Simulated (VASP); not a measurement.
**A VASP study of Al2CoO4 (r2SCAN): structure first, properties next**

Aim: relax Al2CoO4, then compute properties on the relaxed cell. The steps: relaxing cell and atoms (r2SCAN), single point with fields (r2SCAN), bands along the symmetry lines (r2SCAN), density of states (r2SCAN), zone-centre phonons (r2SCAN) and field gradients at the nuclei (r2SCAN). The start is a computed cell from the Materials Project.

Main program and level: VASP 6.6.1; r2SCAN, spin-polarised from a ferromagnetic start; plane waves and PAW (Al, Co, O).

## (1) Starting point

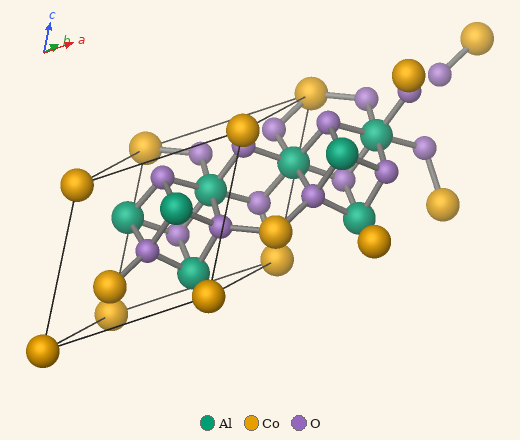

The starting structure, seen slightly off an axis (aluminium teal, cobalt orange, oxygen purple). 2×1×1 cells are drawn. Bonds to atoms that aren't drawn are left out. Some periodic images of atoms are drawn too.

As a file:

```xyz
14
Lattice="0.0000 4.0402 4.0402 4.0402 0.0000 4.0402 4.0402 4.0402 0.0000" Properties=species:S:1:pos:R:3 pbc="T T T"
Al    3.0302    5.0503    3.0302
Al    5.0503    3.0302    3.0302
Al    3.0302    3.0302    5.0503
Al    5.0503    5.0503    5.0503
Co    0.0000    0.0000    0.0000
Co    2.0201    2.0201    2.0201
O     4.9333    3.1471    4.9333
O     6.9534    6.9534    6.9534
O     4.9333    4.9333    3.1471
O     3.1471    4.9333    4.9333
O     6.9534    5.1672    5.1672
O     5.1672    5.1672    6.9534
O     3.1471    3.1471    3.1471
O     5.1672    6.9534    5.1672
```

## (2) Relaxing cell and atoms (r2SCAN)

Properties are meant for the cell that this level of theory prefers, so cell and atoms are relaxed first (ISIF = 3) until forces and stress are small; EDIFFG sets the threshold. r2SCAN adds the kinetic-energy density, costs more than a GGA and is run with LASPH.

INCAR reads:

```
SYSTEM = Al2CoO4
PREC = Accurate
ENCUT = 520
EDIFF = 1E-06
NELM = 100
ISMEAR = 0
SIGMA = 0.05
LREAL = .FALSE.
ALGO = Normal
METAGGA = R2SCAN
LASPH = .TRUE.
NBANDS = 63
ISPIN = 2
MAGMOM = 0 0 0 0 2 2 0 0 0 0 0 0 0 0
LMAXMIX = 4
LORBIT = 11
LWAVE = .FALSE.
LCHARG = .FALSE.
KPAR = 8
IBRION = 2
NSW = 60
ISIF = 3
EDIFFG = -0.01
```

POSCAR reads:

```
Al2CoO4
1.0
    0.0000000000      4.0402036295      4.0402036295
    4.0402036295      0.0000000000      4.0402036295
    4.0402036295      4.0402036295      0.0000000000
Al Co O
4 2 8
Direct
    0.6250000000      0.1250000000      0.6250000000
    0.1250000000      0.6250000000      0.6250000000
    0.6250000000      0.6250000000      0.1250000000
    0.6250000000      0.6250000000      0.6250000000
    0.0000000000      0.0000000000      0.0000000000
    0.2500000000      0.2500000000      0.2500000000
    0.3894718400      0.8315844900      0.3894718400
    0.8605281600      0.8605281600      0.8605281600
    0.3894718400      0.3894718400      0.8315844900
    0.8315844900      0.3894718400      0.3894718400
    0.4184155100      0.8605281600      0.8605281600
    0.8605281600      0.8605281600      0.4184155100
    0.3894718400      0.3894718400      0.3894718400
    0.8605281600      0.4184155100      0.8605281600
```

KPOINTS reads:

```
Automatic mesh
0
Gamma
5 5 5
0 0 0
```

Potentials, in the order of the species: Al, Co and O (PBE family, release 64).

Launch:

```sh
> mpirun -np 8 vasp_std
```

The log of the run:

```text
[banner, memory and clock lines left out]
running    8 mpi-ranks, on    1 nodes
 distrk:  each k-point on    1 cores,    8 groups
 distr:  one band on    1 cores,    1 groups

 POSCAR found type information on POSCAR AlCoO
 POSCAR found :  3 types and      14 ions
|                                                                             |
|           W    W    AA    RRRRR   N    N  II  N    N   GGGG   !!!           |
|           W    W   A  A   R    R  NN   N  II  NN   N  G    G  !!!           |
|           W    W  A    A  R    R  N N  N  II  N N  N  G       !!!           |
|           W WW W  AAAAAA  RRRRR   N  N N  II  N  N N  G  GGG   !            |
|           WW  WW  A    A  R   R   N   NN  II  N   NN  G    G                |
|           W    W  A    A  R    R  N    N  II  N    N   GGGG   !!!           |
|                                                                             |
|     For optimal performance we recommend to set                             |
|       NCORE = 2 up to number-of-cores-per-socket                            |
|     NCORE specifies how many cores store one orbital (NPAR=cpu/NCORE).      |
|     This setting can greatly improve the performance of VASP for DFT.       |
|     The default, NCORE=1 might be grossly inefficient on modern             |
|     multi-core architectures or massively parallel machines. Do your        |
|     Unfortunately you need to use the default for GW and RPA                |
|     calculations (for HF NCORE is supported but not extensively tested      |
|     yet).                                                                   |
|                                                                             |

|                                                                             |
|               ----> ADVICE to this user running VASP <----                  |
|                                                                             |
|     You enforced a specific xc type in the INCAR file but a different       |
|     [... a line on the potential file left out ...]
|     I HOPE YOU KNOW WHAT YOU ARE DOING!                                     |
|                                                                             |

 LDA part: xc-table for (None), standard interpolation
 POSCAR, INCAR and KPOINTS ok, starting setup
 FFT: planning ... GRIDC
 FFT: planning ... GRID_SOFT
 FFT: planning ... GRID
 WAVECAR not read
 entering main loop
       N       E                     dE             d eps       ncg     rms          rms(c)
DAV:   1     0.744024175196E+03    0.74402E+03   -0.35110E+04  2520   0.132E+03
DAV:   2    -0.726919765805E+02   -0.81672E+03   -0.73300E+03  2688   0.370E+02
DAV:   3    -0.171866396077E+03   -0.99174E+02   -0.95525E+02  2853   0.142E+02
DAV:   4    -0.175238815583E+03   -0.33724E+01   -0.33184E+01  3184   0.278E+01
DAV:   5    -0.175340971307E+03   -0.10216E+00   -0.10199E+00  3531   0.473E+00    0.347E+01
DAV:   6    -0.145946979895E+03    0.29394E+02   -0.14139E+02  3625   0.853E+01    0.613E+01
DAV:   7    -0.137132852309E+03    0.88141E+01   -0.43388E+01  3250   0.110E+02    0.140E+01
DAV:   8    -0.139040519034E+03   -0.19077E+01   -0.78963E+00  3516   0.173E+01    0.762E+00
DAV:   9    -0.139718727428E+03   -0.67821E+00   -0.10055E+00  3665   0.818E+00    0.294E+00
DAV:  10    -0.139732586256E+03   -0.13859E-01   -0.26654E-01  3513   0.515E+00    0.212E+00
DAV:  11    -0.139753939551E+03   -0.21353E-01   -0.49807E-02  3011   0.175E+00    0.984E-01
DAV:  12    -0.139753876251E+03    0.63300E-04   -0.57215E-03  3336   0.578E-01    0.424E-01
DAV:  13    -0.139752697829E+03    0.11784E-02   -0.23097E-03  3722   0.841E-01    0.138E-01
DAV:  14    -0.139752787276E+03   -0.89446E-04   -0.16483E-03  3840   0.389E-01    0.342E-02
DAV:  15    -0.139752803250E+03   -0.15975E-04   -0.23426E-04  2882   0.792E-02    0.208E-02
DAV:  16    -0.139752798711E+03    0.45396E-05   -0.23540E-05  3304   0.335E-02    0.119E-02
DAV:  17    -0.139752795409E+03    0.33017E-05   -0.36543E-06  2835   0.121E-02    0.523E-03
DAV:  18    -0.139752796884E+03   -0.14753E-05   -0.72908E-07  1864   0.144E-02    0.126E-03
DAV:  19    -0.139752797050E+03   -0.16549E-06   -0.33567E-07  1673   0.303E-03
   1 F= -.13975280E+03 E0= -.13975280E+03  d E =-.139753E+03  mag=     6.0000
 curvature:   0.00 expect dE= 0.000E+00 dE for cont linesearch  0.000E+00
 trial: gam= 0.00000 g(F)=  0.216E-03 g(S)=  0.363E-02 ort = 0.000E+00 (trialstep = 0.100E+01)
 search vector abs. value=  0.385E-02
 bond charge predicted
       N       E                     dE             d eps       ncg     rms          rms(c)
DAV:   1    -0.139770409156E+03   -0.17612E-01   -0.38731E-01  3221   0.390E+00    0.102E+00
DAV:   2    -0.139753291227E+03    0.17118E-01   -0.45168E-02  3373   0.152E+00    0.513E-01
DAV:   3    -0.139752891998E+03    0.39923E-03   -0.34688E-03  2916   0.271E-01    0.286E-01
DAV:   4    -0.139752738704E+03    0.15329E-03   -0.86560E-05  2952   0.606E-02    0.108E-01
DAV:   5    -0.139752617211E+03    0.12149E-03   -0.60465E-05  3603   0.564E-02    0.191E-02
DAV:   6    -0.139752606134E+03    0.11077E-04   -0.13340E-05  3165   0.266E-02    0.829E-03
DAV:   7    -0.139752605814E+03    0.32067E-06   -0.19602E-06  2259   0.707E-03
   2 F= -.13975261E+03 E0= -.13975261E+03  d E =0.191236E-03  mag=     6.0000
 trial-energy change:    0.000191  1 .order   -0.000001   -0.003851    0.003850
 step:   0.4629(harm=  0.5001)  dis= 0.00031  next Energy=  -139.753669 (dE=-0.872E-03)
 bond charge predicted
       N       E                     dE             d eps       ncg     rms          rms(c)
DAV:   1    -0.139758693134E+03   -0.60870E-02   -0.11197E-01  3221   0.210E+00    0.546E-01
DAV:   2    -0.139753797409E+03    0.48957E-02   -0.13079E-02  3373   0.815E-01    0.276E-01
DAV:   3    -0.139753703416E+03    0.93993E-04   -0.10128E-03  2909   0.146E-01    0.155E-01
DAV:   4    -0.139753677597E+03    0.25819E-04   -0.24876E-05  2942   0.322E-02    0.578E-02
DAV:   5    -0.139753654895E+03    0.22701E-04   -0.17342E-05  3524   0.309E-02    0.107E-02
DAV:   6    -0.139753660585E+03   -0.56901E-05   -0.38107E-06  2559   0.152E-02    0.474E-03
DAV:   7    -0.139753660946E+03   -0.36079E-06   -0.92685E-07  1652   0.450E-03
   3 F= -.13975366E+03 E0= -.13975366E+03  d E =-.863896E-03  mag=     6.0000
 curvature:  -0.25 expect dE=-0.121E-04 dE for cont linesearch -0.382E-05
 trial: gam=-0.05051 g(F)=  0.218E-04 g(S)=  0.267E-04 ort = 0.243E-03 (trialstep = 0.893E+00)
 search vector abs. value=  0.338E-04
 reached required accuracy - stopping structural energy minimisation
```

Run time: 4.9 min. Hardware: 8 MPI ranks of AMD EPYC 9R45, shared host; peak memory 3.4 GiB.

Lines that name or quote the potential files are left out of all logs, and their timing lines are given in words.

OUTCAR, selected parts (step 2):

```text
ion  position               nearest neighbor table
   1  0.625  0.125  0.625-   8 1.91  13 1.91  12 1.91   9 1.91  10 1.91  11 1.91   4 2.86   3 2.86
                             2 2.86   3 2.86   4 2.86   2 2.86
   2  0.125  0.625  0.625-   8 1.91  13 1.91  12 1.91   9 1.91   7 1.91  14 1.91   4 2.86   3 2.86
                             1 2.86   1 2.86   3 2.86   4 2.86
   3  0.625  0.625  0.125-   8 1.91  13 1.91  10 1.91  11 1.91   7 1.91  14 1.91   4 2.86   1 2.86
                             2 2.86   4 2.86   1 2.86   2 2.86
   4  0.625  0.625  0.625-   7 1.91   9 1.91  10 1.91  11 1.91  12 1.91  14 1.91   1 2.86   2 2.86
                             3 2.86   3 2.86   1 2.86   2 2.86
   5  0.000  0.000  0.000-  11 1.95  12 1.95  14 1.95   8 1.95
   6  0.250  0.250  0.250-   7 1.95   9 1.95  10 1.95  13 1.95
   7  0.389  0.832  0.389-   4 1.91   3 1.91   2 1.91   6 1.95
   8  0.861  0.861  0.861-   1 1.91   2 1.91   3 1.91   5 1.95
   9  0.389  0.389  0.832-   4 1.91   2 1.91   1 1.91   6 1.95
  10  0.832  0.389  0.389-   4 1.91   3 1.91   1 1.91   6 1.95
  11  0.418  0.861  0.861-   4 1.91   3 1.91   1 1.91   5 1.95
  12  0.861  0.861  0.418-   4 1.91   2 1.91   1 1.91   5 1.95
  13  0.389  0.389  0.389-   1 1.91   2 1.91   3 1.91   6 1.95
  14  0.861  0.418  0.861-   4 1.91   3 1.91   2 1.91   5 1.95

  LATTYP: Found a face centered cubic cell.
 ALAT       =     8.0804072590

 Subroutine GETGRP returns: Found 48 space group operations
 (whereof 24 operations were pure point group operations)

The static configuration has the point symmetry T_d .
 The point group associated with its full space group is O_h .

 Found     10 irreducible k-points:

   k-points           NKPTS =     10   k-points in BZ     NKDIM =     10   number of bands    NBANDS=     63

   dimension x,y,z NGX =    42 NGY =   42 NGZ =   42
   dimension x,y,z NGXF=    84 NGYF=   84 NGZF=   84

   ENCUT  =  520.0 eV  38.22 Ry    6.18 a.u.  10.62 10.62 10.62*2*pi/ulx,y,z

   NELECT =      78.0000    total number of electrons

 k-points in reciprocal lattice and weights: Automatic mesh
   0.00000000  0.00000000  0.00000000       0.008
   0.20000000  0.00000000  0.00000000       0.064
   0.40000000  0.00000000  0.00000000       0.064
   0.20000000  0.20000000  0.00000000       0.048
   0.40000000  0.20000000  0.00000000       0.192
  -0.40000000  0.20000000  0.00000000       0.192
  -0.20000000  0.20000000  0.00000000       0.096
   0.40000000  0.40000000  0.00000000       0.048
  -0.40000000  0.40000000  0.00000000       0.096
  -0.40000000  0.40000000  0.20000000       0.192

 average (electrostatic) potential at core
       1 -75.3148       2 -75.3148       3 -75.3148       4 -75.3148       5 -85.9831
       6 -85.9831       7 -71.8022       8 -71.8022       9 -71.8022      10 -71.8022
      11 -71.8022      12 -71.8022      13 -71.8022      14 -71.8022

 E-fermi :   7.2679

 spin component 1
 k-point     1 :       0.0000    0.0000    0.0000
  band No.  band energies     occupation
    ...
     38       5.6472      1.00000
     39       5.6473      1.00000
     40       6.1055      1.00000
     41       6.1055      1.00000
     42       6.1055      1.00000
     43      10.1894      0.00000
     44      14.1806      0.00000
     45      14.1807      0.00000
     46      14.1807      0.00000
     47      14.4937      0.00000
    ...

 k-point     2 :       0.2000    0.0000    0.0000
  band No.  band energies     occupation
    ...
     38       5.6152      1.00000
     39       5.6587      1.00000
     40       5.6587      1.00000
     41       6.0451      1.00000
     42       6.0451      1.00000
     43      10.8057      0.00000
     44      13.7912      0.00000
     45      14.4325      0.00000
     46      14.4325      0.00000
     47      14.6029      0.00000
    ...

 k-point     3 :       0.4000    0.0000    0.0000
  band No.  band energies     occupation
    ...
     38       5.5216      1.00000
     39       5.6861      1.00000
     40       5.6862      1.00000
     41       5.8916      1.00000
     42       5.8916      1.00000
     43      12.0051      0.00000
     44      13.1440      0.00000
     45      14.7207      0.00000
     46      15.0197      0.00000
     47      15.0198      0.00000
    ...

 k-point     4 :       0.2000    0.2000    0.0000
  band No.  band energies     occupation
    ...
     38       5.6717      1.00000
     39       5.6718      1.00000
     40       5.7164      1.00000
     41       5.9003      1.00000
     42       5.9003      1.00000
     43      11.0001      0.00000
     44      14.0530      0.00000
     45      14.3817      0.00000
     46      14.3817      0.00000
     47      14.6164      0.00000
    ...

 k-point     5 :       0.4000    0.2000    0.0000
  band No.  band energies     occupation
    ...
     38       5.6067      1.00000
     39       5.6154      1.00000
     40       5.6694      1.00000
     41       5.7891      1.00000
     42       5.8525      1.00000
     43      11.9772      0.00000
     44      13.6849      0.00000
     45      14.4768      0.00000
     46      14.8785      0.00000
     47      15.3136      0.00000
    ...

 k-point     6 :      -0.4000    0.2000    0.0000
  band No.  band energies     occupation
    ...
     38       5.4900      1.00000
     39       5.5328      1.00000
     40       5.6579      1.00000
     41       5.7412      1.00000
     42       5.9428      1.00000
     43      12.6421      0.00000
     44      13.2468      0.00000
     45      14.4005      0.00000
     46      15.2761      0.00000
     47      15.6319      0.00000
    ...

  Total        0.0508613      0.0508613      0.0508613     -0.0000000      0.0000000      0.0000000
  in kB        0.6160650      0.6160650      0.6160650     -0.0000000      0.0000000      0.0000000
  external PRESSURE =       0.6160650 kB  Pullay stress =       0.0000000 kB

  energy-cutoff  :      520.00
  volume of cell :      132.27
      direct lattice vectors                 reciprocal lattice vectors
     0.000000000  4.044025257  4.044025257    -0.123639188  0.123639188  0.123639188
     4.044025257  0.000000000  4.044025257     0.123639188 -0.123639188  0.123639188
     4.044025257  4.044025257  0.000000000     0.123639188  0.123639188 -0.123639188

 POSITION                                       TOTAL-FORCE (eV/Angst)
 -----------------------------------------------------------------------------------
      3.03302      5.05503      3.03302        -0.000000     -0.000000     -0.000000
      5.05503      3.03302      3.03302        -0.000000     -0.000000     -0.000000
      3.03302      3.03302      5.05503        -0.000000     -0.000000     -0.000000
      5.05503      5.05503      5.05503        -0.000000     -0.000000     -0.000000
      0.00000      0.00000      0.00000        -0.000000     -0.000000     -0.000000
      2.02201      2.02201      2.02201        -0.000000     -0.000000     -0.000000
      4.93829      3.14976      4.93829        -0.004343      0.004343     -0.004343
      6.96030      6.96030      6.96030        -0.004343     -0.004343     -0.004343
      4.93829      4.93829      3.14976        -0.004343     -0.004343      0.004343
      3.14976      4.93829      4.93829         0.004343     -0.004343     -0.004343
      6.96030      5.17177      5.17177        -0.004343      0.004343      0.004343
      5.17177      5.17177      6.96030         0.004343      0.004343     -0.004343
      3.14976      3.14976      3.14976         0.004343      0.004343      0.004343
      5.17177      6.96030      5.17177         0.004343     -0.004343      0.004343
 -----------------------------------------------------------------------------------
    total drift:                               -0.000000     -0.000000      0.000000

  FREE ENERGIE OF THE ION-ELECTRON SYSTEM (eV)
  ---------------------------------------------------
  free  energy   TOTEN  =      -139.7536609462 eV

  energy  without entropy=     -139.7536609462  energy(sigma->0) =     -139.75366095

 reached required accuracy - stopping structural energy minimisation

 total charge
# of ion       s       p       d       tot
------------------------------------------
    1        0.304   0.400   0.000   0.705
    2        0.304   0.400   0.000   0.705
    3        0.304   0.400   0.000   0.705
    4        0.304   0.400   0.000   0.705
    5        0.351   0.454   7.125   7.930
    6        0.351   0.454   7.125   7.930
    7        1.553   3.630   0.000   5.183
    8        1.553   3.630   0.000   5.183
    9        1.553   3.630   0.000   5.183
   10        1.553   3.630   0.000   5.183
   11        1.553   3.630   0.000   5.183
   12        1.553   3.630   0.000   5.183
   13        1.553   3.630   0.000   5.183
   14        1.553   3.630   0.000   5.183
--------------------------------------------------
tot         14.341  31.553  14.249  60.143

 magnetization (x)
# of ion       s       p       d       tot
------------------------------------------
    1        0.001   0.002   0.000   0.003
    2        0.001   0.002   0.000   0.003
    3        0.001   0.002   0.000   0.003
    4        0.001   0.002   0.000   0.003
    5        0.022   0.062   2.563   2.647
    6        0.022   0.062   2.563   2.647
    7        0.005   0.052   0.000   0.057
    8        0.005   0.052   0.000   0.057
    9        0.005   0.052   0.000   0.057
   10        0.005   0.052   0.000   0.057
   11        0.005   0.052   0.000   0.057
   12        0.005   0.052   0.000   0.057
   13        0.005   0.052   0.000   0.057
   14        0.005   0.052   0.000   0.057
--------------------------------------------------
tot          0.086   0.547   5.126   5.758

[... 6 further parts left out ...]
```

CONTCAR:

```
Al2CoO4
   1.00000000000000
     0.0000000000000000    4.0440252571051296    4.0440252571051296
     4.0440252571051296    0.0000000000000000    4.0440252571051296
     4.0440252571051296    4.0440252571051296    0.0000000000000000
  Al              Co              O
     4     2     8
Direct
     0.6250000000000000    0.1250000000000000    0.6250000000000000
     0.1250000000000000    0.6250000000000000    0.6250000000000000
     0.6250000000000000    0.6250000000000000    0.1250000000000000
     0.6250000000000000    0.6250000000000000    0.6250000000000000
     0.0000000000000000    0.0000000000000000    0.0000000000000000
     0.2500000000000000    0.2500000000000000    0.2500000000000000
     0.3894339990569584    0.8316980128291186    0.3894339990569584
     0.8605660009430416    0.8605660009430416    0.8605660009430416
     0.3894339990569584    0.3894339990569584    0.8316980128291186
     0.8316980128291186    0.3894339990569584    0.3894339990569584
     0.4183019871708814    0.8605660009430416    0.8605660009430416
     0.8605660009430416    0.8605660009430416    0.4183019871708814
     0.3894339990569584    0.3894339990569584    0.3894339990569584
     0.8605660009430416    0.4183019871708814    0.8605660009430416
```

The magnetic state follows from one typed start and may not be the lowest. Experiment finds antiferromagnetic order in this phase (below 6.5 K, arxiv:1607.05309), so this ferromagnetic run describes another state. The gap is read on the k-mesh alone, so it is an upper bound where the band edges lie off the mesh. The PAW data sets were made with PBE, which is usual practice but a small mismatch for other functionals. The run keeps the 48 symmetry operations of its start, so it cannot find a distortion of lower symmetry.

Little changed from the start: no atom moved by 0.005 Å and no cell edge by 0.1 %.

This step gave:

| Property | Result |
| --- | --- |
| electrons | 78 |
| bands | 63 |
| irreducible k-points | 10 |
| symmetry operations | 48 |
| free energy (TOTEN) | -139.7537 eV |
| Fermi energy | 7.268 eV |
| pressure | 0.06161 GPa |
| moment of the cell, from the last line of the log | 6 μB |
| metallic | no |
| valence top at k | 0.4, 0.4, 0 |
| conduction bottom at k | 0.4, 0, 0 |
| least direct gap at k | -0.4, 0.4, 0 |
| SCF cycles over all ionic steps | 33 |
| gap on the k-mesh | 2.104 eV |
| least direct gap on the k-mesh | 2.184 eV |

(Part 1 of 6 ends here.)

[Lines on the potential files, build, host, timing and source positions are cut from VASP's logs without a mark.]

[Logs are printed without paths, hosts, clocks, repeated set-up lines and the standing remarks that a program may print on its own settings, such as how far it seeks lower states.]

[Hosts, paths, dates, database ids (printed as entryN), source tags and the programs' standing remarks are cut or masked in the printed files.]

[A measured line is paired with the nearest computed mode of its activity, which favours agreement.]

[In band tables of VASP the shares of atoms and orbitals are scaled to a sum of 1 inside the atoms' spheres.]
